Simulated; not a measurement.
## Collinear magnetic orders of EuCd2P2

Wanted: the moments of EuCd2P2 and the energy of each order that was tried.

Program: an electronic-structure code. Level of theory: PBE with U = 6 eV on Eu f; plane-wave spin-polarised DFT, collinear, PAW, self-consistent single point; PAW set soft_1. Results are calculated unless marked as measured.

**1. Set-up**

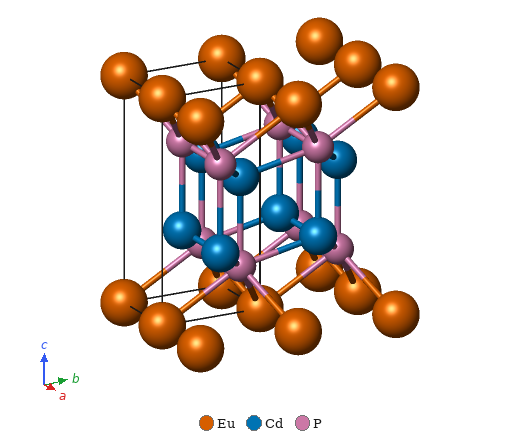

The cell as given, slightly off an axis (europium orange, cadmium blue, phosphorus pink). 2×2×1 cells are drawn. Bonds to atoms that aren't drawn are left out. Some periodic images of atoms are drawn too.

Coordinates:

```cif
data_structure
_symmetry_space_group_name_H-M 'P 1'
_symmetry_Int_Tables_number 1
_cell_length_a 4.3397
_cell_length_b 4.3397
_cell_length_c 7.1326
_cell_angle_alpha 90.000
_cell_angle_beta 90.000
_cell_angle_gamma 120.000
_cell_volume 116.33
loop_
_atom_site_label
_atom_site_type_symbol
_atom_site_fract_x
_atom_site_fract_y
_atom_site_fract_z
_atom_site_occupancy
Eu1 Eu 0.00000 0.00000 0.00000 1
Cd2 Cd 0.66667 0.33333 0.36159 1
Cd3 Cd 0.33333 0.66667 0.63841 1
P4 P 0.66667 0.33333 0.75297 1
P5 P 0.33333 0.66667 0.24703 1
```

**2. Order 1, typed as ferro +**

A self-consistent run from these starting moments shows which magnetic state they lead to.

All moments start parallel, the simplest order.

File input.yaml:

```yaml
crystal:
  lattice:
    - [4.3397285508, 0.0, 0.0]
    - [-2.1698642754, 3.7583151705, 0.0]
    - [0.0, 0.0, 7.13261692]
  atoms:
    - { symbol: Eu, position: [0.0, 0.0, 0.0], spin: 7.0 }
    - { symbol: Cd, position: [0.66666667, 0.33333333, 0.36159118] }
    - { symbol: Cd, position: [0.33333333, 0.66666667, 0.63840882] }
    - { symbol: P, position: [0.66666667, 0.33333333, 0.75297234] }
    - { symbol: P, position: [0.33333333, 0.66666667, 0.24702766] }
magnetization:
  spin_polarized: true
kpoints:
  mp_grid: { grid: [8, 8, 8] }
hamiltonian:
  xc: pbe
  hubbard:
    sites: [{ species: Eu, l: f, u_eff: 6.0 }]
    projectors: ortho-atomic
  pseudopotentials: { kind: paw, paw: { folder: soft_1 } }
scf:
  occupations: { method: fermi_dirac, width: 0.05 }
  lower_state_search: "off"
checkpoint:
  write: ground.run
  compress: false
  write_wavefunctions: false
  write_every: 100000
```

The run is started by

```sh
$ dft run input.yaml --threads 4 --pin off --max-ram 8192MiB --backend cpu --events-out ev --progress --plain --runs-dir out
```

Numbers of over 12 decimals in the logs are rounded to 6 here.

What it wrote:

```text
Engine: dft, x86_64-unknown-linux-gnu
Pseudopotentials: kind: paw
Pseudopotential: Eu, paw, valence charge 17, recommended cutoff 420 eV (normal), soft_1/Eu.paw
Pseudopotential: Cd, paw, valence charge 20, recommended cutoff 420 eV (normal), soft_1/Cd.paw
Pseudopotential: P, paw, valence charge 5, recommended cutoff 420 eV (normal), soft_1/P.paw
Functional definition: PBE
  parameter kappa = 0.804
  parameter beta = 0.066725
  exchange = pbe_x(kappa = kappa, mu = beta*pi^2/3)
  correlation = pbe_c(beta = beta)
Crystal: 5 atoms, lattice volume = 116.333 Å³
Basis set: ecut = 420 eV, 2273 PW (Γ)
Bands: 45, of which v1, the nominal top of the filled ones, is band 34 counted from 1 (33 counted from 0)
Symmetry: 12 space group operations
Space group: P-3m1 (ITA 164), of the structure as read, at distance tolerance 4.9e-5 Å
Magnetic group: BNS 164.85 (UNI 1315), of the structure as read, at distance tolerance 4.9e-5 Å
k-points: 65 of 512
Non-local potential: Eu, projectors of the file, l = 0: 3, l = 1: 2, l = 2: 2, l = 3: 3
Non-local potential: Cd, projectors of the file, l = 0: 3, l = 1: 2, l = 2: 2, l = 3: 1
Non-local potential: P, projectors of the file, l = 0: 2, l = 1: 2, l = 2: 1
PAW form: soft (Blöchl's): semilocal exchange-correlation on the pseudo side does not see the compensation charge
PAW one-centre angular grid: Eu, 590 points (default); XC on 64 Gauss nodes
PAW one-centre angular grid: Cd, 590 points (default); XC on 64 Gauss nodes
PAW one-centre angular grid: P, 110 points (default); XC on 64 Gauss nodes
Initial density: superposition of atomic densities (chi_scale 0.1, normalization cell)
Starting moments: Σ|m| = 7 μB on 1 of 5 sites
Initial wavefunctions: pseudopotential atomic-orbital guess
Functional: x = pbe(κ = 0.804, μ = 0.219515), c = pbe(β = 0.066725)
SCF iter   1: F=—  HF=-26790.115636 eV  |F-HF|=—  |Δ(HF+E_count)|=         —  Δρ=1.73e-1 (↑1.73e-1 ↓1.28e-1)  dr2=1.01e1  dr2_m=2.36e1  M=7.000 μB ∫|m|=7.558 μB  β_m=1.00  ethr=3.10e-3  ⟨swp⟩=7.3  Hψ=23398  notcnv=0  defer=5
preconditioner: auto → Resta (q_TF=auto, 2.489 Å⁻¹)  ε∞=5.8  [insulator: Δε(μ)=0.752 eV  Ē_g=10.955 eV  σ=0.050 eV  W_gap=1.00  n_scr=34 (ndim 8)  ℏωp=24.1 eV  f_vac=0.010  D(μ)=0.00/eV (n_scr^D=0)  ε∞_Penn≈5.8]
spin=Collinear: Resta preconditioning applied to the charge; magnetization (m = ρ↑ − ρ↓) channel mixes plain (no charge-response kernel on spin).
SCF iter   2: F=—  HF=-26782.814388 eV  |F-HF|=—  |Δ(HF+E_count)|=    7.30e0  Δρ=3.26e-2 (↑3.26e-2 ↓1.75e-2)  dr2=3.40e0  dr2_m=4.22e-1  M=7.000 μB ∫|m|=7.309 μB  β_m=1.00  ethr=3.10e-3  ⟨swp⟩=3.2  Hψ=13385  notcnv=0  defer=588
SCF iter   3: F=—  HF=-26784.476250 eV  |F-HF|=—  |Δ(HF+E_count)|=    1.66e0  Δρ=6.92e-3 (↑6.92e-3 ↓6.02e-3)  dr2=2.41e-1  dr2_m=2.21e-3  M=7.000 μB ∫|m|=7.209 μB  β_m=1.00  ethr=3.10e-3  ⟨swp⟩=3.6  Hψ=12006  notcnv=0  defer=538
SCF iter   4: F=—  HF=-26787.146265 eV  |F-HF|=—  |Δ(HF+E_count)|=    2.67e0  Δρ=4.27e-3 (↑3.42e-3 ↓4.27e-3)  dr2=6.96e-2  dr2_m=2.03e-3  M=7.000 μB ∫|m|=7.189 μB  β_m=1.00  ethr=3.59e-4  ⟨swp⟩=3.3  Hψ=12155  notcnv=0  defer=517
SCF iter   5: F=—  HF=-26788.937546 eV  |F-HF|=—  |Δ(HF+E_count)|=    1.79e0  Δρ=3.69e-3 (↑3.69e-3 ↓2.10e-3)  dr2=9.05e-3  dr2_m=7.62e-3  M=7.000 μB ∫|m|=7.166 μB  β_m=0.30  ethr=1.04e-4  ⟨swp⟩=3.2  Hψ=10364  notcnv=0  defer=517
Mixer restart at iter 5: flushing history
spin-set hold released at iteration 5 (site moments contracting): the magnetisation degrees of freedom join the quasi-Newton model from the next iteration; the mixer history was flushed
SCF iter   6: F=—  HF=-26789.484369 eV  |F-HF|=—  |Δ(HF+E_count)|=   5.47e-1  Δρ=2.39e-3 (↑1.97e-3 ↓2.39e-3)  dr2=3.30e-3  dr2_m=4.50e-3  M=7.000 μB ∫|m|=7.167 μB  β_m=0.65  ethr=1.35e-5  ⟨swp⟩=2.3  Hψ=10774  notcnv=0  defer=515
SCF iter   7: F=—  HF=-26790.195335 eV  |F-HF|=—  |Δ(HF+E_count)|=   7.11e-1  Δρ=5.53e-3 (↑5.53e-3 ↓9.58e-4)  dr2=2.59e-2  dr2_m=1.02e-2  M=7.000 μB ∫|m|=7.149 μB  β_m=0.50  ethr=4.92e-6  ⟨swp⟩=4.0  Hψ=14198  notcnv=0  defer=515
SCF iter   8: F=—  HF=-26790.180680 eV  |F-HF|=—  |Δ(HF+E_count)|=   1.47e-2  Δρ=1.29e-3 (↑1.29e-3 ↓9.26e-4)  dr2=5.53e-4  dr2_m=1.24e-3  M=7.000 μB ∫|m|=7.160 μB  β_m=0.75  ethr=4.92e-6  ⟨swp⟩=2.9  Hψ=10698  notcnv=0  defer=515
SCF iter   9: F=—  HF=-26790.181946 eV  |F-HF|=—  |Δ(HF+E_count)|=   1.27e-3  Δρ=4.18e-4 (↑4.18e-4 ↓2.05e-4)  dr2=1.37e-4  dr2_m=9.19e-5  M=7.000 μB ∫|m|=7.162 μB  β_m=0.88  ethr=8.25e-7  ⟨swp⟩=2.0  Hψ=8978  notcnv=0  defer=515
SCF iter  10: F=—  HF=-26790.182038 eV  |F-HF|=—  |Δ(HF+E_count)|=   9.21e-5  Δρ=4.85e-5 (↑4.85e-5 ↓4.80e-5)  dr2=1.58e-5  dr2_m=2.89e-7  M=7.000 μB ∫|m|=7.163 μB  β_m=0.94  ethr=2.04e-7  ⟨swp⟩=2.0  Hψ=8051  notcnv=0  defer=515
SCF iter  11: F=—  HF=-26790.182053 eV  |F-HF|=—  |Δ(HF+E_count)|=   1.54e-5  Δρ=2.91e-5 (↑2.91e-5 ↓2.81e-5)  dr2=5.61e-6  dr2_m=2.60e-8  M=7.000 μB ∫|m|=7.163 μB  β_m=0.97  ethr=2.36e-8  ⟨swp⟩=2.0  Hψ=9771  notcnv=0  defer=515
SCF iter  12: F=—  HF=-26790.182058 eV  |F-HF|=—  |Δ(HF+E_count)|=   4.86e-6  Δρ=1.08e-5 (↑1.06e-5 ↓1.08e-5)  dr2=5.11e-7  dr2_m=5.48e-9  M=7.000 μB ∫|m|=7.163 μB  β_m=0.90  ethr=8.38e-9  ⟨swp⟩=2.0  Hψ=9421  notcnv=0  defer=515
SCF iter  13: F=-26790.182059 eV  HF=-26790.182059 eV  |F-HF|=2.66e-8  |Δ(HF+E_count)|=   2.83e-7  Δρ=2.26e-6 (↑1.72e-6 ↓2.26e-6)  dr2=2.19e-8  dr2_m=8.23e-10  M=7.000 μB ∫|m|=7.163 μB  ethr=1.49e-10  ⟨swp⟩=14.6  Hψ=32478  notcnv=0
SCF 1 converged in 13 iterations: F = -26790.182059 eV  dr2 = 2.19e-8
  greatest PAW one-centre occupation: 1.001 electrons in one spin orbital (limit 2), on the Eu atom at site 0 (counted from 0), in its partial waves of l = 0
SCF converged after 13 iterations
Magnetization: 7.0000 μB (37.0000 up, 30.0000 down)
Absolute magnetization: 7.1646 μB (∫|ρ↑−ρ↓|, with the PAW one-centre terms)
Spin contamination: 0.0123 ħ² per cell (⟨S²⟩ above its minimum at these occupations)
Per-site moments (μB) at R_I (Å): [(6.886230, 1.263505), (-0.00313121, 1.087113), (-0.00313121, 1.087113), (-0.027083, 1.087113), (-0.027083, 1.087113)]
Free energy (F): -26790.182059 eV
Harris-Foulkes:  -26790.182059 eV  (|F-HF|=2.66e-8)
Internal energy: -26790.182013 eV  (E = F + TS)
E sigma→0 (E₀):  -26790.182036 eV
Entropy (-TS):   -0.000045 eV (-0.009 meV/atom)
Fermi energy:    11.082006 eV
--- Per-component energies (eV) ---
  E_band       = -898.481719
  E_kinetic    = 1309.641900
  E_local      = -9652.018161  (includes V_loc(G=0)·N_el)
  E_nonlocal   = 984.529471
  E_hartree    = 4322.428251
  E_xc         = -606.644514
  E_vxc        = -686.970215  (∫ρ·V_xc dr)
  E_hubbard    = 0.176012  (on-site DFT+U / exact-exchange correction)
  E_vhub       = -20.546568  (the Hubbard potential's part of the band-sum identity)
  E_paw        = -15781.611217  (= ΣΔE_a)
  E_vpaw       = -1477.972368  (= ΣTr[D̂ρ^β])
  E_aug_tail   = 0.000678  (compensation charges beyond the density's cutoff)
  E_ewald      = -7366.684432
  E_smearing   = -0.000045  (= −TS)
  E_closure    = -0.000000  (closes the sum)
  Σ components = -26790.182059   (vs F -26790.182059, Δ=0.00e0)
Occupation matrices written to <dir>
```

It took 12 s on 4 threads of Intel Xeon Platinum 8375C at 2.90GHz (Ice Lake), shared host; peak memory 0.89 GiB; 39 s of CPU time.

Reading the cycles: dr2 is the Hartree energy of the density residual (eV), the measure of convergence; HF is the Harris–Foulkes estimate of the energy, which meets the free energy F at convergence.

Site moment by atom:

```
atom  site moment (μB)
 Eu1              6.89
 Cd2              0.00
 Cd3              0.00
  P4             -0.03
  P5             -0.03
```

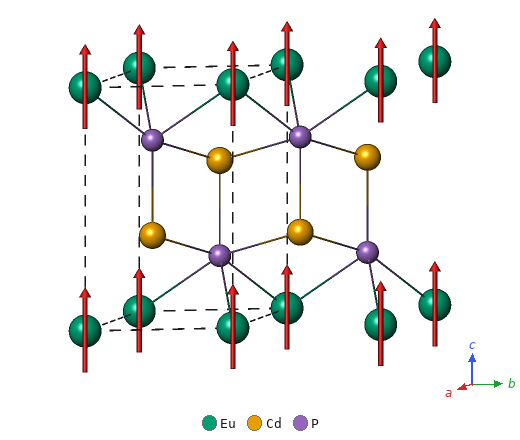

Site moment as arrows, the longest 6.89 μB. Up and down stand for the sign. Arrows give size and sign along the axis of quantisation, drawn up and down the page. Bonds to atoms that aren't drawn are left out. 1×2×1 cells are drawn. Some periodic images of atoms are drawn too.

The run ends ferromagnetic, with moments up to 6.89 μB.

**3. Run 2 (antiferro q=(0,1/2,0) +−)**

Wavevectors q are in fractions of the reciprocal vectors of the first cell as typed.

Now an order with opposed moments, at the same cutoff and smearing.

This order needs a doubled cell of 10 atoms.

input.yaml, the sections that differ from step 2:

```yaml
crystal:
  lattice:
    - [4.3397285508, 0.0, 0.0]
    - [-4.3397285508, 7.516630341, 0.0]
    - [0.0, 0.0, 7.13261692]
  atoms:
    - { symbol: Eu, position: [0.0, 0.0, 0.0], spin: 7.0 }
    - { symbol: Eu, position: [0.0, 0.5, 0.0], spin: -7.0 }
    - { symbol: Cd, position: [0.66666667, 0.166666665, 0.36159118] }
    - { symbol: Cd, position: [0.66666667, 0.666666665, 0.36159118] }
    - { symbol: Cd, position: [0.33333333, 0.333333335, 0.63840882] }
    - { symbol: Cd, position: [0.33333333, 0.833333335, 0.63840882] }
    - { symbol: P, position: [0.66666667, 0.166666665, 0.75297234] }
    - { symbol: P, position: [0.66666667, 0.666666665, 0.75297234] }
    - { symbol: P, position: [0.33333333, 0.333333335, 0.24702766] }
    - { symbol: P, position: [0.33333333, 0.833333335, 0.24702766] }
kpoints:
  mp_grid: { grid: [8, 4, 8] }
# magnetization, hamiltonian, scf, checkpoint: as in step 2
```

What it wrote:

```text
[...]
Crystal: 10 atoms, lattice volume = 232.667 Å³
Basis set: ecut = 420 eV, 4561 PW (Γ)
Bands: 89, of which v1, the nominal top of the filled ones, is band 67 counted from 1 (66 counted from 0)
Symmetry: 4 space group operations
[...]
k-points: 86 of 256
[...]
Starting moments: Σ|m| = 14 μB on 2 of 10 sites
Starting magnetic order: antiferromagnet; a translation exchanges its spin sublattices: spin-degenerate at every k-point
[...]
SCF iter   1: F=—  HF=-53580.344330 eV  |F-HF|=—  |Δ(HF+E_count)|=         —  Δρ=1.52e-1 (↑1.52e-1 ↓1.52e-1)  dr2=2.02e1  dr2_m=4.71e1  M=0.000 μB ∫|m|=14.854 μB  β_m=1.00  ethr=3.10e-3  ⟨swp⟩=6.0  Hψ=29146  notcnv=0  defer=115
[...]
SCF iter  14: F=-53580.358226 eV  HF=-53580.358226 eV  |F-HF|=2.06e-9  |Δ(HF+E_count)|=   1.33e-7  Δρ=1.82e-6 (↑1.82e-6 ↓1.82e-6)  dr2=2.65e-8  dr2_m=7.28e-10  M=0.000 μB ∫|m|=14.247 μB  ethr=7.46e-11  ⟨swp⟩=3.7  Hψ=20111  notcnv=0
SCF 1 converged in 14 iterations: F = -53580.358226 eV  dr2 = 2.65e-8
[...]
SCF converged after 14 iterations
Magnetization: 0.0000 μB (67.0000 up, 67.0000 down)
Absolute magnetization: 14.2512 μB (∫|ρ↑−ρ↓|, with the PAW one-centre terms)
[...]
Per-site moments (μB) at R_I (Å): [(6.885458, 1.263505), (-6.885458, 1.263505), (0.00201583, 1.087113), (-0.00201583, 1.087113), (-0.00201583, 1.087113), (0.00201583, 1.087113), (-0.00526772, 1.087113), (0.00526772, 1.087113), (0.00526772, 1.087113), (-0.00526772, 1.087113)]
Free energy (F): -53580.358226 eV
[...]
Internal energy: -53580.358199 eV  (E = F + TS)
E sigma→0 (E₀):  -53580.358212 eV
Entropy (-TS):   -0.000026 eV (-0.003 meV/atom)
Fermi energy:    11.026432 eV
[...]
Occupation matrices written to <dir>
```

Elapsed: 27 s, on 4 threads; peak memory 2.7 GiB.

Site moment by atom:

```
atom  site moment (μB)
 Eu1              6.89
 Eu2             -6.89
 Cd3              0.00
 Cd4              0.00
 Cd5              0.00
 Cd6              0.00
  P7             -0.01
  P8              0.01
  P9              0.01
 P10             -0.01
```

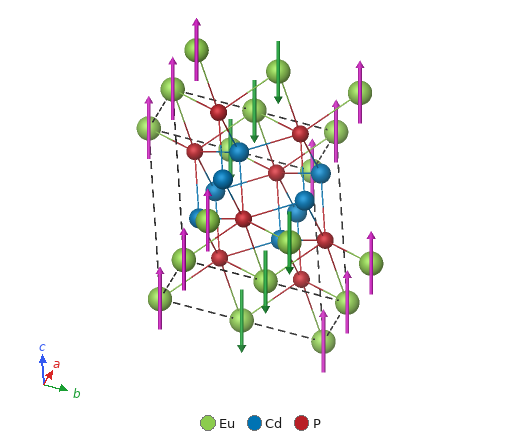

Site moment as arrows, the longest 6.89 μB. Up and down stand for the sign. Arrows give size and sign along the axis of quantisation, drawn up and down the page. The two directions have two colours. Bonds to atoms that aren't drawn are left out. 2×1×1 cells are drawn. Some periodic images of atoms are drawn too.

The run ends antiferromagnetic, with moments up to 6.89 μB, 0.589 meV an atom above the first run in free energy.

**4. The states side by side**

Lowest of the starts tried; no proof of the ground state. Ranking, by row:

```
             typed order        final state  order kept  energy over the lowest (meV an atom)  energy (meV a magnetic atom)  largest moment (μB)  net moment (μB a cell)  atoms
                 ferro +      ferromagnetic         yes                                     0                             0                6.886                       7      5
antiferro q=(0,1/2,0) +-  antiferromagnetic         yes                                 0.589                         2.946                6.885                       0     10
```

**5. What came out**

```yaml
lowest_state_found: ferromagnetic (typed ferro +)
largest_site_moment_in_that_state: 6.89 μB
net_moment_a_cell_in_that_state: 7 μB
next_state: antiferromagnetic, 2.95 meV a magnetic atom higher
```

What this shows: Of the runs that finished, the ferromagnetic state from the start «ferro +» lies lowest, with moments up to 6.89 μB, 2.9 meV a magnetic atom below the next, an antiferromagnetic state. The moments on Eu change by no more than 1 % between the orders, so they keep their size.

What this leaves open: Only 2 distinct end states were reached, which is no proof of the ground state: further patterns and wavevectors are not in the ranking. The cell is a computed entry of a database, at its computed volume; whether it is the phase that this substance takes at low temperature was not checked, so the results belong to this structure alone. The program's own search for lower states was off in the run that this rests on. The 4f shell is half filled, so it carries no orbital moment to first order.

[Logs and program files are shortened in this print: banners, set-up blocks, solver, clock and traceback lines can be left out without a mark of their own.]

[Logs are printed without paths, hosts, clocks, repeated set-up lines and the standing remarks that a program may print on its own settings, such as how far it seeks lower states.]

[Hosts, paths, dates, database ids (printed as entryN), source tags and the programs' standing remarks are cut or masked in the printed files.]

[Where a cell is said to come from a database of computed structures, the database is the Materials Project.]
